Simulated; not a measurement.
# YN (Fm-3m): from the cell to its phonons, part 3 of 3

Aim: the vibrations of YN (Fm-3m), their spectra, and whether the structure is stable.

DFT PBEsol, scalar-relativistic, plane waves, PAW.

So far, highest frequency on the path or at a solved wavevector (cm⁻¹): step 5 (response at finite wavevector) 564. The relaxed cell has a = 4.856 Å (conventional setting).

### Step 6. The same by displaced supercells

Finite displacements in a 2×2×2 supercell give force constants from forces alone. They are exact at the wavevectors that the supercell holds, where they check the linear-response result.

The input, input.yaml:

```yaml
crystal:
  lattice:
    - [0.0, 2.4281564098, 2.4281564098]
    - [2.4281564098, 0.0, 2.4281564098]
    - [2.4281564098, 2.4281564098, 0.0]
  atoms:
    - { symbol: "Y", position: [0.0, 0.0, 0.0] }
    - { symbol: "N", position: [0.5, 0.5, 0.5] }
kpoints:
  mp_grid: { grid: [12, 12, 12] }
hamiltonian:
  xc: pbesol
scf:
  occupations: { method: gaussian, width: 0.01 }
output:
  eigenvalues: true
phonons:
  method: fd
  supercell: [2, 2, 2]
  temperatures: { t_max: 1000, t_step: 50 }
  qpath:
    path:
      - [[0.0, 0.0, 0.0], [0.5, 0.0, 0.5], [0.625, 0.25, 0.625]]
      - [[0.375, 0.375, 0.75], [0.0, 0.0, 0.0], [0.5, 0.5, 0.5], [0.5, 0.25, 0.75], [0.5, 0.0, 0.5]]
    npoints: 10
```

The run is started by

```console
$ dft run input.yaml --threads 4 --pin off --max-ram 7168MiB --backend cpu --events-out ev --progress --plain --runs-dir out
```

Numbers of over 12 decimals in the logs are rounded to 6 here.

The log of the run:

```text
[...]
Crystal: 16 atoms, lattice volume = 229.060 Å³
Basis set: ecut = 420 eV, 4477 PW (Γ), exchange–correlation on 96×96×96 points (8 copies of the dense FFT grid, shifted against one another)
Bands: 74, of which v1, the nominal top of the filled ones, is band 64 counted from 1 (63 counted from 0)
Symmetry: 384 space group operations
k-points: 16 of 216
[...]
SCF iter   1: F=—  HF=-33417.932848 eV  |F-HF|=—  |Δ(HF+E_count)|=         —  Δρ=5.49e-8  dr2=2.32e-12  ethr=1.00e-12  ⟨swp⟩=3.1  Hψ=3096  notcnv=0  defer=1
[...]
SCF iter   2: F=-33417.932848 eV  HF=-33417.932848 eV  |F-HF|=0.00e0  |Δ(HF+E_count)|=    0.00e0  Δρ=3.00e-8  dr2=6.06e-13  ethr=1.00e-12  ⟨swp⟩=2.2  Hψ=2297  notcnv=0
SCF 1 converged in 2 iterations: F = -33417.932848 eV  dr2 = 6.06e-13
[...]
Crystal: 2 atoms, lattice volume = 28.633 Å³
Basis set: ecut = 420 eV, 537 PW (Γ), exchange–correlation on 48×48×48 points (8 copies of the dense FFT grid, shifted against one another)
Bands: 12, of which v1, the nominal top of the filled ones, is band 8 counted from 1 (7 counted from 0)
Symmetry: 48 space group operations
k-points: 72 of 1728
[...]
SCF iter   6: F=-4177.241606 eV  HF=-4177.241606 eV  |F-HF|=9.09e-13  |Δ(HF+E_count)|=  9.09e-13  Δρ=4.15e-8  dr2=5.35e-13  ethr=1.00e-12  ⟨swp⟩=1.0  Hψ=2016  notcnv=0
SCF 2 converged in 6 iterations: F = -4177.241606 eV  dr2 = 5.35e-13
[...]
k-points: 163 of 1728 (irreducible under 8 space group operations, time reversal used)
[...]
SCF iter   3: F=-4177.241606 eV  HF=-4177.241606 eV  |F-HF|=4.55e-12  |Δ(HF+E_count)|=  1.36e-11  Δρ=1.69e-7  dr2=7.78e-12  ethr=1.00e-12  ⟨swp⟩=1.0  Hψ=4575  notcnv=0
SCF 3 converged in 3 iterations: F = -4177.241606 eV  dr2 = 7.78e-12
[...]
Bands: 9, of which v1, the nominal top of the filled ones, is band 8 counted from 1 (7 counted from 0)
k-points: 280
[...]
Eigensolver: Dense (280 Hₖ)
SCF iter   1: F=—  HF=-4177.242707 eV  |F-HF|=—  |Δ(HF+E_count)|=         —  Δρ=2.51e-4  dr2=3.51e-6  ethr=1.00e-1
[...]
SCF iter   4: F=-4177.242710 eV  HF=-4177.242710 eV  |F-HF|=3.31e-9  |Δ(HF+E_count)|=   2.60e-7  Δρ=7.11e-6  dr2=4.23e-9  ethr=5.54e-9
SCF 1 converged in 4 iterations: F = -4177.242710 eV  dr2 = 4.23e-9
[...]
Symmetry: 8 space group operations
k-points: 30 of 216 (time reversal used)
[...]
SCF iter   8: F=-33417.932809 eV  HF=-33417.932809 eV  |F-HF|=1.46e-11  |Δ(HF+E_count)|=  7.28e-12  Δρ=1.81e-8  dr2=5.43e-13  ethr=1.00e-12  ⟨swp⟩=4.8  Hψ=8050  notcnv=0
SCF 2 converged in 8 iterations: F = -33417.932809 eV  dr2 = 5.43e-13
[...]
SCF iter   7: F=-33417.932825 eV  HF=-33417.932825 eV  |F-HF|=0.00e0  |Δ(HF+E_count)|=  1.46e-11  Δρ=3.42e-8  dr2=2.57e-12  ethr=1.00e-12  ⟨swp⟩=5.0  Hψ=8761  notcnv=0
SCF 3 converged in 7 iterations: F = -33417.932825 eV  dr2 = 2.57e-12
[...]
SCF converged after 2 iterations
Free energy (F): -33417.932848 eV
[...]
Internal energy: -33417.932848 eV  (E = F + TS)
E sigma→0 (E₀):  -33417.932848 eV
Fermi energy:    12.139419 eV
[...]
--- Band table (eV; the first three rows and the last of 16) ---
  k-point 0: bands = [... 60 lower, 11.7276, 12.1017, 12.1017, 12.1017, 12.1772, 12.1772, 12.1772, 15.2296, ... 6 higher]
  k-point 1: bands = [... 60 lower, 11.5668, 11.6374, 11.8470, 11.8470, 12.7227, 12.7227, 12.7227, 15.2886, ... 6 higher]
  k-point 2: bands = [... 60 lower, 11.1592, 11.1592, 11.2820, 11.2820, 13.6047, 13.6047, 13.6047, 15.4312, ... 6 higher]
  k-point 15: bands = [... 60 lower, 11.0398, 11.0398, 11.2768, 11.2768, 13.9943, 13.9943, 15.2999, 15.2999, ... 6 higher]
--- Phonons: 2 displaced members + reference (amplitude 0.0025 Å, Σ member SCF iterations 15) ---
  symmetry images taken by strict's conditions (phonons.symmetry_images: auto; settled by no image being taken that strict refuses)
  ASR residual: 1.228e-4 → 0.000e0 eV/Å²; symmetrization residual: 6.447e-5 eV/Å²
  largest component of a force at the reference: 3.2e-28 eV/Å
  ASR residual per site (eV/Å²): 1.23e-4 2.69e-5
  Γ frequencies (cm⁻¹): 0.00 0.00 0.00 168.20 168.20 168.20
[...]
ε∞ (high-frequency dielectric tensor):
       15.096325     0.000000     0.000000
        0.000000    15.096325    -0.000000
        0.000000    -0.000000    15.096325
[...]
Born effective charges Z* (e; rows j = field, columns β = displacement):
    site 0:
         4.75965   -0.00000   -0.00000
         0.00000    4.75965    0.00000
         0.00000   -0.00000    4.75965
    site 1:
        -4.75965    0.00000    0.00000
        -0.00000   -4.75965    0.00000
        -0.00000    0.00000   -4.75965
  Z* charge neutrality: 1.938e-3 e pre-enforcement
[...]
optical modes at Γ without the LO–TO term, one row a degenerate level:
      ω (cm⁻¹)  modes    IR ((D/Å)²/amu)
        168.20      3           129.5766
  optical modes at Γ + LO–TO along q̂ = [1.0000, 0.0000, 0.0000]:
      ω (cm⁻¹)  modes    IR ((D/Å)²/amu)
        168.20      2            86.3844
        491.34      1            43.1922
  optical modes at Γ + LO–TO along q̂ = [0.0000, 1.0000, 0.0000]:
      ω (cm⁻¹)  modes    IR ((D/Å)²/amu)
        168.20      2            86.3844
        491.34      1            43.1922
  optical modes at Γ + LO–TO along q̂ = [0.0000, 0.0000, 1.0000]:
      ω (cm⁻¹)  modes    IR ((D/Å)²/amu)
        168.20      2            86.3844
        491.34      1            43.1922
[...]
```

The job ended after 35 s (4 threads of Arm Neoverse V1, shared host; peak memory 1.1 GiB; 2.2 min of CPU time).

Numbers from this step:

```
atoms in the supercell                                  : 16
sum-rule residual before enforcement                    : 1.23e-4 eV/Å²
highest frequency on the path or at a solved wavevector : 557.1 cm⁻¹
```

Interpolated from a 2×2×2 supercell, rough between the solved points, with the LO-TO term (at Γ the limit along the path; where Γ stands inside the path, tables give the limit on arrival). Phonon branches along the path, in cm⁻¹:

| point | branch 1 | branch 2 | branch 3 | branch 4 | branch 5 | branch 6 |
| --- | --- | --- | --- | --- | --- | --- |
| Γ | 0 | 0 | 0 | 168 | 168 | 491 |
| X | 149 | 149 | 234 | 254 | 254 | 442 |
| U | 151 | 211 | 226 | 300 | 373 | 433 |
| jump to K | 151 | 211 | 226 | 300 | 373 | 433 |
| Γ | 0 | 0 | 0 | 168 | 168 | 491 |
| L | 141 | 141 | 307 | 381 | 381 | 557 |
| W | 180 | 210 | 210 | 320 | 397 | 397 |
| X | 149 | 149 | 234 | 254 | 254 | 442 |

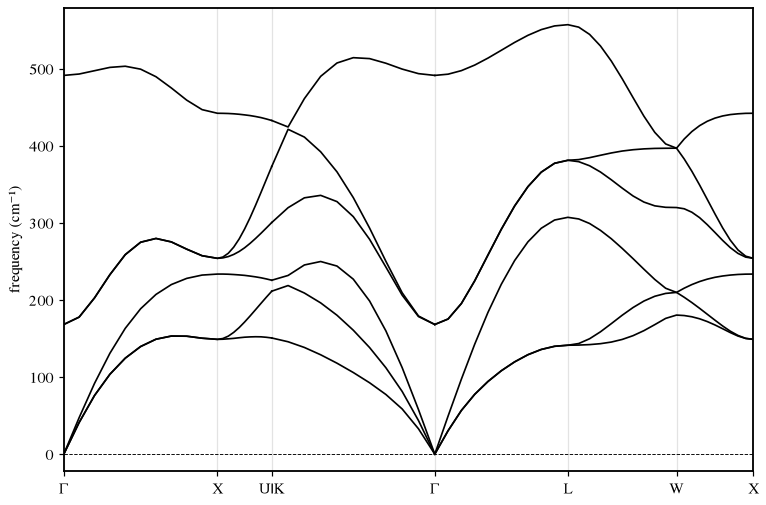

Phonon branches along the path.

The phonon density of states has structure finer than the step of the table below, so its rows give means over 25 cm⁻¹, whole bins alone (the curve runs from 2.5 to 558 cm⁻¹). Peaks (cm⁻¹: height): 152.5: 0.0482, 232.5: 0.031, 322.5: 0.0214, 507.5: 0.0161.

Tetrahedra on a 22×22×22 mesh, mean over bins of 5 cm-1. Interpolated from a 2×2×2 supercell, rough between the solved points. Table of phonon density of states by wavenumber; means over each step:

| wavenumber (cm⁻¹) | phonon density of states (1/cm⁻¹/cell) |
| --- | --- |
| 25 | 8.5e-5 |
| 50 | 4.9e-4 |
| 75 | 0.00168 |
| 100 | 0.00490 |
| 125 | 0.0136 |
| 150 | 0.0347 |
| 175 | 0.0175 |
| 200 | 0.0125 |
| 225 | 0.0159 |
| 250 | 0.0157 |
| 275 | 0.0141 |
| 300 | 0.0153 |
| 325 | 0.0199 |
| 350 | 0.0137 |
| 375 | 0.0123 |
| 400 | 0.00780 |
| 425 | 0.00386 |
| 450 | 0.00766 |
| 475 | 0.00688 |
| 500 | 0.0121 |
| 525 | 0.00772 |

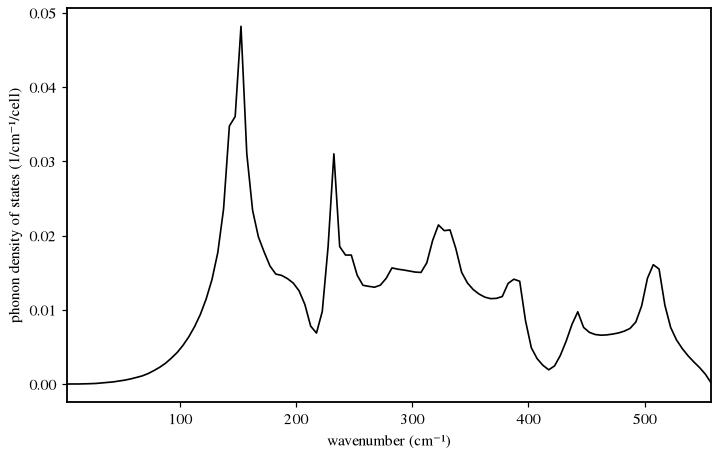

Phonon density of states, plotted against wavenumber.

At Γ the two methods differ by at most 0.0 cm⁻¹.

### Step 7. What came out

```json
{"space group after relaxation (within 0.01 Å)": "Fm-3m", "volume per atom": "14.3 Å³", "gap on the k-mesh": "0.0755 eV", "highest optical mode at the zone centre (no LO-TO term)": "168 cm⁻¹", "lowest optical zone-centre mode": "168 cm⁻¹", "lowest mode on the q mesh (acoustic modes at Γ apart)": "107 cm⁻¹", "highest frequency on the path or at a solved wavevector": "564 cm⁻¹", "zero-point energy per atom": "54.3 meV", "heat capacity at 300 K": "20.9 J/(mol atoms K)", "vibrational entropy at 300 K": "21.5 J/(mol atoms K)", "Debye temperature (second moment)": "594 K", "imaginary modes on the 4×4×4 q mesh": "none"}
```

In words: The structure is a minimum as far as tested: no mode is imaginary at the 8 irreducible wavevectors of the 4×4×4 mesh, and the softest away from the acoustic zeros lies at 107 cm⁻¹. Without the field, the optical modes at Γ form one degenerate level at 168 cm⁻¹. The highest mode in this list at Γ, 168.2 cm⁻¹, is mostly motion of N (86 % of the kinetic energy). Finite displacements and linear response differ by 0.0 cm⁻¹ in the highest zone-centre mode. These are harmonic frequencies at zero temperature: anharmonic shifts, linewidths and thermal expansion are left out.

[Logs are printed without paths, hosts, clocks, repeated set-up lines and the standing remarks that a program may print on its own settings, such as how far it seeks lower states.]

[Hosts, paths, dates, database ids (printed as entryN), source tags and the programs' standing remarks are cut or masked in the printed files.]
